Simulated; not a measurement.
# Bands by layer and vacuum level of the (100) face of bcc Cs (4-atom slab), part 3 of 3

How far below the vacuum do the levels of the (100) face of bcc Cs (4-atom slab) lie, and where along the normal do they sit? Spin–orbit coupling is left out of the bands unless a step names it.

DFT, r2SCAN, plane-wave PAW, default files, scalar-relativistic (the session's first sound run).

So far, work function, upper face (eV): step 3 (relaxing the atoms, r2SCAN) 1.96; step 4 (layer-resolved bands, DOS and potential, r2SCAN) 1.96; step 5 (with RPBE) 1.94.

### Step 6. Maps in the surface zone

This step: DFT, r2SCAN, plane-wave PAW, default files, scalar-relativistic.

Analysers record intensity over the zone at fixed energy, so the same weights are taken on a square grid of wave vectors.

File input.yaml:

```yaml
crystal:
  lattice:
    - [6.067, 0.0, 0.0]
    - [0.0, 6.067, 0.0]
    - [0.0, 0.0, 23.1005]
  atoms:
    - { symbol: Cs, position: [1.0, 1.0, 0.7157852282] }
    - { symbol: Cs, position: [0.5, 0.5, 0.565658752] }
    - { symbol: Cs, position: [1.0, 1.0, 0.434341248] }
    - { symbol: Cs, position: [0.5, 0.5, 0.2842147718] }
kpoints:
  mp_grid: { grid: [6, 6, 1] }
scf:
  occupations: { method: fermi_dirac, width: 0.05 }
  n_extra_bands: 8
hamiltonian:
  xc: r2scan
  pseudopotentials: { kind: paw }
output:
  forces: true
  write_potential: true
  volumetric_format: []
  eigenstates:
    kpoints:
      - [0.3800893, 0.3800893, 0.0]
      - [0.4575781, 0.3800893, 0.0]
      - [-0.464933, 0.3800893, 0.0]
      - [-0.3874442, 0.3800893, 0.0]
      - [-0.3099554, 0.3800893, 0.0]
      - [-0.2324665, 0.3800893, 0.0]
      # [... 37 more points ...]
      - [0.0, -0.0774888, 0.0]
      - [0.0, 0.0, 0.0]
    e_range: [-3.0, 1.5]
    unfold:
      supercell_matrix: [[1, 0, 0], [0, 1, 0], [0, 0, 1]]
      layers:
        axis: 3
        edges: [0.129867, 0.368682, 0.467171, 0.532829, 0.631318, 0.870133]
```

Command:

```
$ dft run input.yaml --threads 2 --pin off --max-ram 4096MiB --backend cpu --events-out ev --progress --plain --runs-dir out
```

Numbers of over 12 decimals in the logs are rounded to 6 here.

The log of the run:

```text
[...]
Crystal: 4 atoms, lattice volume = 850.295 Å³
Basis set: ecut = 500 eV, 21541 PW (Γ), exchange–correlation on 180×180×720 points (64 copies of the dense FFT grid, shifted against one another)
Bands: 26, of which v1, the nominal top of the filled ones, is band 18 counted from 1 (17 counted from 0)
Symmetry: 16 space group operations
[...]
k-points: 10 of 36
[...]
SCF iter   1: F=—  HF=-22743.409562 eV  |F-HF|=—  |Δ(HF+E_count)|=         —  Δρ=1.91e-3  dr2=5.94e-1  dr2_τ=7.71e-4  ethr=1.77e-3  ⟨swp⟩=12.1  Hψ=1724  notcnv=0
[...]
SCF iter   8: F=-22743.371747 eV  HF=-22743.371747 eV  |F-HF|=1.45e-8  |Δ(HF+E_count)|=   1.14e-7  Δρ=1.06e-6  dr2=7.68e-8  dr2_τ=1.97e-10  ethr=2.78e-10  ⟨swp⟩=15.3  Hψ=2605  notcnv=0
SCF 1 converged in 8 iterations: F = -22743.371747 eV  dr2 = 7.68e-8
[...]
SCF converged after 8 iterations
Free energy (F): -22743.371747 eV
[...]
Internal energy: -22743.333284 eV  (E = F + TS)
E sigma→0 (E₀):  -22743.352515 eV
Entropy (-TS):   -0.038463 eV (-9.616 meV/atom)
Fermi energy:    0.434205 eV
[...]
--- Forces (eV/Å), atoms counted from 1 ---
  atom   1  Cs     0.00000000     0.00000000     0.00011725
  atom   2  Cs     0.00000000     0.00000000     0.03149623
  atom   3  Cs     0.00000000     0.00000000    -0.03149623
  atom   4  Cs     0.00000000     0.00000000    -0.00011725
  max |Σ_I F_I| component: 4.34e-19 eV/Å
--- Band table (eV; the first three rows and the last of 10) ---
  k-point 0: bands = [... 14 lower, -10.7915, -10.7915, -1.1556, -0.6346, 0.0511, 0.7080, 1.3029, 1.4305, ... 4 higher]
  k-point 1: bands = [... 14 lower, -10.7957, -10.7947, -0.9975, -0.4909, 0.1839, 0.8193, 1.2416, 1.5261, ... 4 higher]
  k-point 2: bands = [... 14 lower, -10.8004, -10.7987, -0.5510, -0.0917, 0.5275, 0.8037, 1.1076, 1.1947, ... 4 higher]
  k-point 9: bands = [... 14 lower, -10.8031, -10.8031, 0.7581, 0.7581, 1.2114, 1.2114, 1.2912, 1.2912, ... 4 higher]
```

Run time: 2.3 min. Hardware: 2 threads of AMD EPYC 7R43, shared host; peak memory 2.5 GiB.

This step gave:

```
free energy               : -22743.3717 eV
energy at zero smearing   : -22743.3525 eV
smearing term TS          : 0.03846 eV
Fermi energy              : 0.4342 eV
work function, upper face : 1.961 eV
work function, lower face : 1.961 eV
```

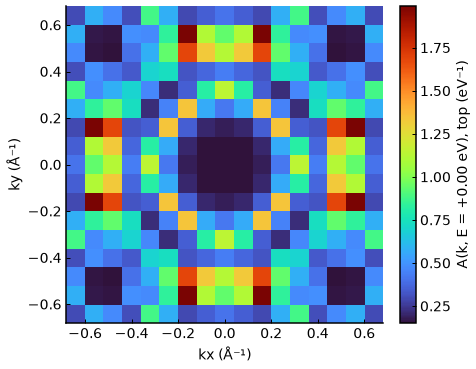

A(k, E = +0.00 eV), top over kx and ky. Zero: Fermi level; centre [0, 0, 0]; axes [1, 0, 0], [0, 1, 0].

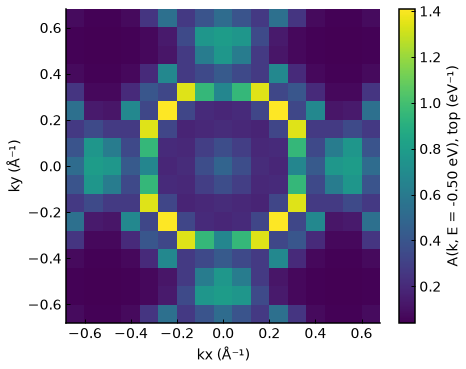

A(k, E = -0.50 eV), top over kx and ky. Zero: Fermi level; centre [0, 0, 0]; axes [1, 0, 0], [0, 1, 0].

Levels are drawn here with a half width of 0.08 eV, so heights of A(k,E) don't compare between steps with other widths.

In the map at +0.00 eV the intensity peaks 0.58 Å⁻¹ from the map's centre (the map runs past the first zone), and 35 % of the points pass 30 % of that peak; the grid step of 0.08 Å⁻¹ is coarse against sharp contours.

### Step 7. Another try

In this try the input is made faulty on purpose, to show what that does.

This step: DFT, r2SCAN, plane-wave PAW, default files, scalar-relativistic; changed: hamiltonian.hubbard = {"sites": [{"species": "Cs", "l": "p", "u_eff": 40.0}]}, scf.max_iter = 75.

input.yaml, the sections that differ from step 6:

```yaml
scf:
  occupations: { method: fermi_dirac, width: 0.05 }
  n_extra_bands: 8
  max_iter: 75
hamiltonian:
  xc: r2scan
  pseudopotentials: { kind: paw }
  hubbard: { sites: [{ species: Cs, l: p, u_eff: 40.0 }] }
output:
  forces: true
  write_potential: true
  volumetric_format: []
  dos:
    projected: true
    de: 0.05
    e_range: [-30, 12]
    method: { smearing: { sigma: 0.15, scheme: gaussian } }
# crystal, kpoints: as in step 6
```

The log of the run:

```text
Cs: projections on atomic orbitals take those of the free atom [Kr 4d10] 5s2 5p6 6s1, of charge +0.00 (hamiltonian.pseudopotentials.projection_atoms); the dataset's partial waves leave at most 8.5e-6 of an orbital's norm unspanned inside its sphere
Cs: the file doesn't list 6p, so it is added from the neutral free atom; the dataset's partial waves leave at most 1.9e-4 of an orbital's norm unspanned inside its sphere
[...]
Crystal: 4 atoms, lattice volume = 850.295 Å³
Basis set: ecut = 500 eV, 21541 PW (Γ), exchange–correlation on 180×180×720 points (64 copies of the dense FFT grid, shifted against one another)
Bands: 26, of which v1, the nominal top of the filled ones, is band 18 counted from 1 (17 counted from 0)
Symmetry: 16 space group operations
[...]
k-points: 10 of 36
[...]
SCF iter  10: F=-22732.819177 eV  HF=-22732.819177 eV  |F-HF|=7.94e-8  |Δ(HF+E_count)|=   2.04e-6  Δρ=4.86e-7  dr2=1.88e-8  dr2_τ=5.45e-11  ethr=2.78e-10  ⟨swp⟩=20.3  Hψ=2816  notcnv=0
SCF 1 converged in 10 iterations: F = -22732.819177 eV  dr2 = 1.88e-8
[...]
WARN: The input density's exchange-correlation potential varies sharply where the density is thin. Do not read a vacuum level from v_tot or v_xc, or from such a field of the output density. On a cell that repeats whose density bears no net charge and no dipole along the vacuum's axis use v_es (v_loc + v_h of the components); under efield.dipole_correction with no amplitude use v_es + v_field, which holds any external [...]
SCF converged after 10 iterations
Free energy (F): -22732.819177 eV
[...]
Internal energy: -22732.746545 eV  (E = F + TS)
E sigma→0 (E₀):  -22732.782861 eV
Entropy (-TS):   -0.072632 eV (-18.158 meV/atom)
Fermi energy:    1.499202 eV
[...]
--- Forces (eV/Å), atoms counted from 1 ---
  atom   1  Cs     0.00000000     0.00000000     0.66474975
  atom   2  Cs     0.00000000     0.00000000     0.06194014
  atom   3  Cs     0.00000000     0.00000000    -0.06194014
  atom   4  Cs     0.00000000     0.00000000    -0.66474975
  max |Σ_I F_I| component: 1.11e-16 eV/Å
--- Band table (eV; the first three rows and the last of 10) ---
  k-point 0: bands = [... 14 lower, -10.7851, -10.7851, -0.9440, 0.7715, 1.2113, 1.6423, 1.9463, 2.1627, ... 4 higher]
  k-point 1: bands = [... 14 lower, -10.8755, -10.7929, 0.6262, 1.0499, 1.7327, 1.9784, 2.3410, 2.4300, ... 4 higher]
  k-point 2: bands = [... 14 lower, -10.8494, -10.8341, 0.8235, 0.8465, 1.5507, 1.5935, 2.4575, 2.5514, ... 4 higher]
  k-point 9: bands = [... 14 lower, -10.9385, -10.9385, 0.8779, 0.8779, 1.8234, 1.8234, 2.3815, 2.3815, ... 4 higher]
Occupation matrices written to <dir>
```

Wall time 63 s (2 threads); peak memory 2.7 GiB.

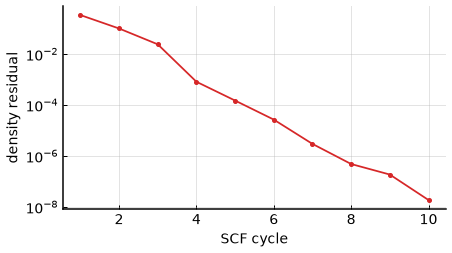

Residual by cycle in this run.

The run finished. A setting was moved off its sound value on purpose, so it serves as a test and not as the result.

The fault put into the input: an enormous or negative U (hamiltonian.hubbard).

Side by side:

```csv
quantity,this run,sound run,difference
smearing term TS (eV),0.072632,0.038463,0.0342
Fermi energy (eV),1.4992,0.43420,1.06
gap by band count (eV),-0.39289,-0.70708,0.314
share of occupied states in no projected shell (of the occupied states in the window),0.0323,0.0072,0.0251
DOS at the Fermi level (states/eV/cell),8.8043,4.7567,4.05
"work function, upper face (eV)",1.3578,1.9613,-0.604
"work function, lower face (eV)",1.3578,1.9613,-0.604
```

One result that differs is the gap by band count, -0.393 eV against -0.707 eV.

### Step 8. Results

- work function: 1.96 eV

In words: The Fermi level of the (100) face of bcc Cs (4-atom slab) lies 1.96 eV below the vacuum. At 1486.7 eV the valence spectrum has its highest listed peak within 13 eV at 11.5 eV (Cs 5p). The shell named is the one with most of the intensity, cross sections included, not always the one with most states there. With RPBE, the work function stays within 0.02 eV. Small or evenly spaced maxima in the DOS and spectra can be ripples of the k-mesh or the slab's few quantum-well levels. Spin–orbit coupling is left out, which matters for the heavy atoms here. The slab's own atoms span 10.0 Å, so bulk bands appear as a few quantum-well levels, and states of the two faces can mix.

[Logs are printed without paths, hosts, clocks, repeated set-up lines and the standing remarks that a program may print on its own settings, such as how far it seeks lower states.]

[Hosts, paths, dates, database ids (printed as entryN), source tags and the programs' standing remarks are cut or masked in the printed files.]

[Maps of the electrostatic potential energy from the program leave out the sawtooth potential of an applied field or a dipole correction, so their vacuum need not be flat; work functions include it.]
